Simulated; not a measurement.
Run report: CsH, single-point calculation

System: CsH (2 atoms in the cell).
Method: DFT PBEsol, scalar-relativistic, plane waves, PAW, no spin polarisation.

The structure derives from an entry of the Crystallography Open Database. It belongs to a series of runs on one base structure; here: volume 30.614 Å³/atom. Figures and captions count atoms from 1; the log counts them from 0 in places.

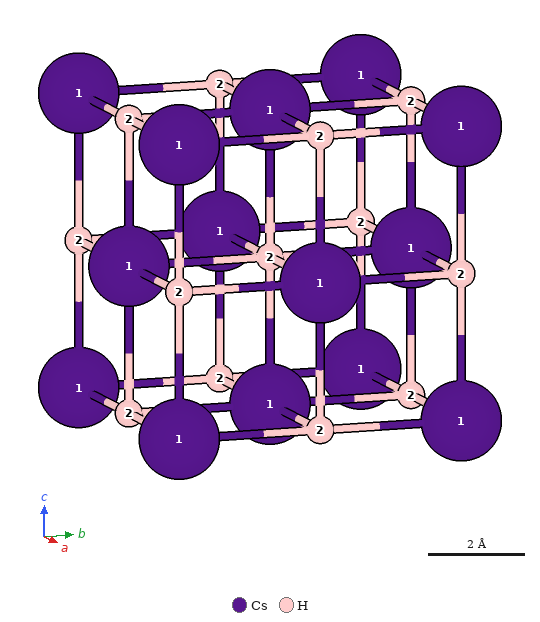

Fig. 1: The structure as given in the input (ball-and-stick view of the cell 4 times as large as that of the calculation, set on its symmetry axes, seen slightly off an axis; atoms are numbered from 1 in the order of the input). An atom can appear more than once, as a periodic image. Near neighbours in the periodic cell (some may lie outside the picture): Cs has 6 H at 3.13 Å; H has 6 Cs at 3.13 Å.

**Input file**
```yaml
crystal:
  lattice:
    - [0.0, 3.1282991556, 3.1282991556]
    - [3.1282991556, 0.0, 3.1282991556]
    - [3.1282991556, 3.1282991556, 0.0]
  atoms:
    - { symbol: Cs, position: [0.0, 0.0, 0.0] }
    - { symbol: H, position: [0.5, 0.5, 0.5] }
basis:
  ecutwfc: 420
  ecutrho_ratio: 4
kpoints:
  mp_grid: { grid: [10, 10, 10] }
hamiltonian:
  xc: pbesol
scf:
  occupations: { method: gaussian, width: 0.05 }
output:
  forces: true
  stress: true
  eigenvalues: true
```

Hardware: 8 threads of Arm Neoverse N1, 24 GiB of memory available, shared host.

Launch command:
```bash
dft run input.yaml --threads 8 --pin off --max-ram 15360MiB --backend cpu --events-out ev --progress --plain --runs-dir out
```

**Log**
```
Engine: dft, aarch64-unknown-linux-gnu
Pseudopotentials: kind: paw
Pseudopotential: Cs, paw, valence charge 9, recommended cutoff 420 eV (normal), Cs.paw
Pseudopotential: H, paw, valence charge 1, recommended cutoff 420 eV (normal), H.paw
Functional definition: PBEsol
  exchange = pbesol_x
  correlation = pbesol_c
Crystal: 2 atoms, lattice volume = 61.229 Å³
Basis set: ecut = 420 eV, 1243 PW (Γ), exchange–correlation on 60×60×60 points (8 copies of the dense FFT grid, shifted against one another)
Bands: 9, of which v1, the nominal top of the filled ones, is band 5 counted from 1 (4 counted from 0)
Symmetry: 48 space group operations
Space group: Fm-3m (ITA 225), of the structure as read, at distance tolerance 3.9e-5 Å
k-points: 47 of 1000
Non-local potential: Cs, projectors of the file, l = 0: 3, l = 1: 2, l = 2: 2, l = 3: 2
Non-local potential: H, projectors of the file, l = 0: 2, l = 1: 1
PAW form: soft (Blöchl's): semilocal exchange-correlation on the pseudo side does not see the compensation charge
PAW frozen core: Cs, regenerated for the run's functional, and the local potential with it (the file was generated under x = pbe(κ = 0.804, μ = 0.2195149727645171), c = pbe(β = 0.06672455060314922))
PAW one-centre angular grid: Cs, 194 points (default); XC on 64 Gauss nodes
PAW one-centre angular grid: H, 110 points (default); XC on 64 Gauss nodes
Initial density: superposition of atomic densities (neutral atoms: chi_scale 0, normalization atom), corrected by the library's trained network
Initial wavefunctions: pseudopotential atomic-orbital guess
Functional: x = pbesol(κ = 0.804, μ = 0.12345679012345678), c = pbesol(β = 0.046)
SCF iter   1: F=—  HF=-5601.803605 eV  |F-HF|=—  |Δ(HF+E_count)|=         —  Δρ=4.45e-3  dr2=1.22e-2  ethr=1.77e-3  ⟨swp⟩=6.3  Hψ=3587  notcnv=0
preconditioner: auto → none  [insulator: Δε(μ)=1.951 eV  Ē_g=11.418 eV  σ=0.050 eV  W_gap=1.00  n_scr=14 (ndim 8)  ℏωp=13.4 eV  f_vac=0.014  D(μ)=0.00/eV (n_scr^D=0)  ε∞_Penn≈2.4]
SCF iter   2: F=—  HF=-5601.799840 eV  |F-HF|=—  |Δ(HF+E_count)|=   3.77e-3  Δρ=1.04e-3  dr2=6.00e-4  ethr=1.22e-4  ⟨swp⟩=1.9  Hψ=897  notcnv=0
SCF iter   3: F=—  HF=-5601.799751 eV  |F-HF|=—  |Δ(HF+E_count)|=   8.82e-5  Δρ=2.34e-4  dr2=2.42e-5  ethr=6.00e-6  ⟨swp⟩=2.0  Hψ=473  notcnv=0
SCF iter   4: F=—  HF=-5601.799757 eV  |F-HF|=—  |Δ(HF+E_count)|=   5.91e-6  Δρ=5.82e-5  dr2=1.16e-6  ethr=2.42e-7  ⟨swp⟩=2.0  Hψ=617  notcnv=0
iter 5 did not close the SCF: its close was put off for the readings that it lacked (scf_convergence_deferred on its scf_iter line)
SCF iter   5: F=-5601.799758 eV  HF=-5601.799758 eV  |F-HF|=2.34e-8  |Δ(HF+E_count)|=   5.52e-7  Δρ=8.13e-6  dr2=3.41e-8  ethr=1.16e-8  ⟨swp⟩=2.1  Hψ=646  notcnv=0
SCF iter   6: F=-5601.799758 eV  HF=-5601.799758 eV  |F-HF|=5.87e-10  |Δ(HF+E_count)|=   1.44e-8  Δρ=7.48e-7  dr2=3.79e-10  ethr=3.41e-10  ⟨swp⟩=2.9  Hψ=1511  notcnv=0
SCF 1 converged in 6 iterations: F = -5601.799758 eV  dr2 = 3.79e-10
  greatest PAW one-centre occupation: 0.927 electrons in one spin orbital (limit 2), on the Cs atom at site 0 (counted from 0), in its partial waves of l = 0
SCF converged after 6 iterations
Free energy (F): -5601.799758 eV
Harris-Foulkes:  -5601.799758 eV  (|F-HF|=5.87e-10)
Internal energy: -5601.799758 eV  (E = F + TS)
E sigma→0 (E₀):  -5601.799758 eV
Fermi energy:    4.727746 eV
--- Per-component energies (eV) ---
  E_band       = -56.825102
  E_kinetic    = 155.360169
  E_local      = -253.370712  (includes V_loc(G=0)·N_el)
  E_nonlocal   = 32.433988
  E_hartree    = 84.396394
  E_xc         = -181.653182
  E_vxc        = -137.812971  (∫ρ·V_xc dr)
  E_paw        = -4983.900215  (= ΣΔE_a)
  E_vpaw       = -22.227491  (= ΣTr[D̂ρ^β])
  E_aug_tail   = -0.001045  (compensation charges beyond the density's cutoff)
  E_ewald      = -455.209315
  E_core_change = 0.144160  (= ΣΔE_core)
  E_smearing   = -0.000000  (= −TS)
  E_closure    = -0.000000  (closes the sum)
  Σ components = -5601.799758   (vs F -5601.799758, Δ=0.00e0)
--- Forces (eV/Å), atoms counted from 1 ---
  atom   1  Cs    -0.00000000     0.00000000     0.00000000
  atom   2  H      0.00000000    -0.00000000     0.00000000
  max |Σ_I F_I| component: 6.00e-31 eV/Å
--- Stress (GPa, compression-positive) ---
       -0.011418       0.000000      -0.000000
        0.000000      -0.011418      -0.000000
        0.000000      -0.000000      -0.011418
  P = ⅓ Tr σ = -0.0114 GPa (-0.114 kbar)
--- Band table (eV; the first three rows and the last of 47) ---
  k-point 0: bands = ["-17.7786", "-4.1531", "-4.1531", "-4.1531", "1.7919", "8.8209", "8.8209", "8.8209", "9.7057"]
  k-point 1: bands = ["-17.7694", "-4.2660", "-4.1639", "-4.1639", "1.9672", "8.4749", "8.9037", "8.9037", "9.4946"]
  k-point 2: bands = ["-17.7451", "-4.5395", "-4.1917", "-4.1917", "2.4148", "7.6306", "8.9497", "8.9497", "9.4433"]
  k-point 46: bands = ["-17.6485", "-4.8292", "-4.6678", "-4.5266", "2.7938", "7.4045", "8.2079", "8.9723", "12.2168"]
```

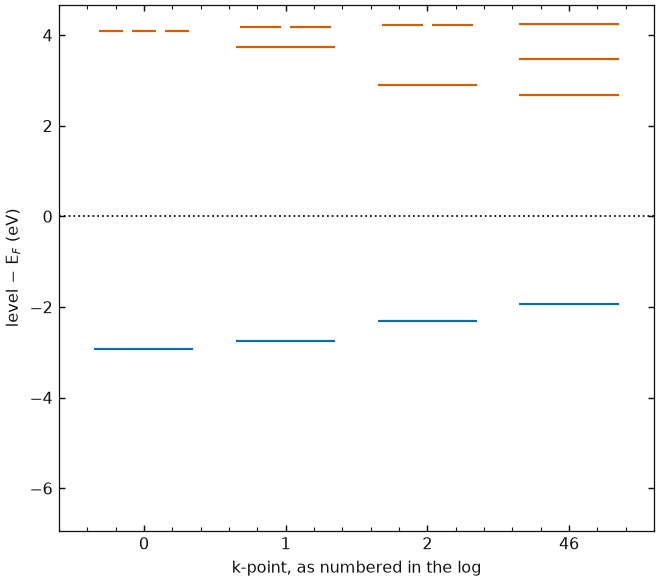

Fig. 2: Kohn–Sham levels near the Fermi level (dotted) at the few k-points that the log prints; levels within 0.02 eV of each other stand side by side. Among these points the highest filled and lowest empty levels are 4.61 eV apart; the gap on the full mesh, 2.07 eV, has an edge at a point that isn't printed.

**Results in brief**

| quantity | value |
| --- | --- |
| outcome | converged |
| space group (tolerance 0.01 Å) | Fm-3m (225) |
| electrons treated | 10 |
| free energy | −5601.7998 eV |
| Fermi energy | 4.728 eV |
| gap on the k-point mesh | 2.07 eV |
| pressure | −0.01 GPa |
| largest force (length of the vector) | under 0.001 eV/Å |
| wall time | 0.74 s (CPU time 3.4 s) |
| peak memory | 0.36 GiB |
